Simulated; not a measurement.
# GaP: the cost of one run

Program: an electronic-structure code. Level of theory: DFT PBE, scalar-relativistic, plane waves, PAW. These are calculated values, not measurements.

## (1) The starting structure

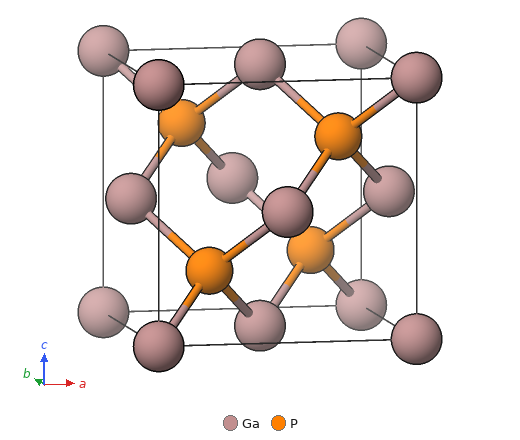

The starting structure, seen slightly off an axis (gallium pink, phosphorus orange). Atoms on the faces are drawn again on the opposite ones. The cell drawn here is the conventional one.

As a file:

```cif
data_structure
_symmetry_space_group_name_H-M 'F-43m'
_symmetry_Int_Tables_number 216
_cell_length_a 5.4505
_cell_length_b 5.4505
_cell_length_c 5.4505
_cell_angle_alpha 90.000
_cell_angle_beta 90.000
_cell_angle_gamma 90.000
_cell_volume 161.92
loop_
_atom_site_label
_atom_site_type_symbol
_atom_site_symmetry_multiplicity
_atom_site_Wyckoff_symbol
_atom_site_fract_x
_atom_site_fract_y
_atom_site_fract_z
_atom_site_occupancy
Ga1 Ga 4 a 0.00000 0.00000 0.00000 1
P1 P 4 c 0.25000 0.25000 0.25000 1
```

Source of the structure: the Crystallography Open Database.

## (2) Probe: one point at the start

Contents of input.yaml:

```yaml
crystal:
  lattice:
    - [0.0, 2.72525, 2.72525]
    - [2.72525, 0.0, 2.72525]
    - [2.72525, 2.72525, 0.0]
  atoms:
    - { symbol: Ga, position: [0.0, 0.0, 0.0] }
    - { symbol: P, position: [0.75, 0.75, 0.75] }
basis:
  ecutwfc: 420
kpoints:
  mp_grid: { grid: [6, 6, 6] }
hamiltonian:
  xc: pbe
scf:
  occupations: { method: gaussian, width: 0.1 }
output:
  forces: true
  stress: true
  eigenvalues: true
```

On the command line:

```sh
$ dft run input.yaml --threads 1 --pin off --max-ram 2560MiB --backend cpu --events-out ev --progress --plain --runs-dir out
```

**Question.** How long does this run take on 1 thread of Intel Xeon at 2.70GHz, shared host, and how much memory does it need?

About 1.1 s, with a peak of 0.31 GiB.
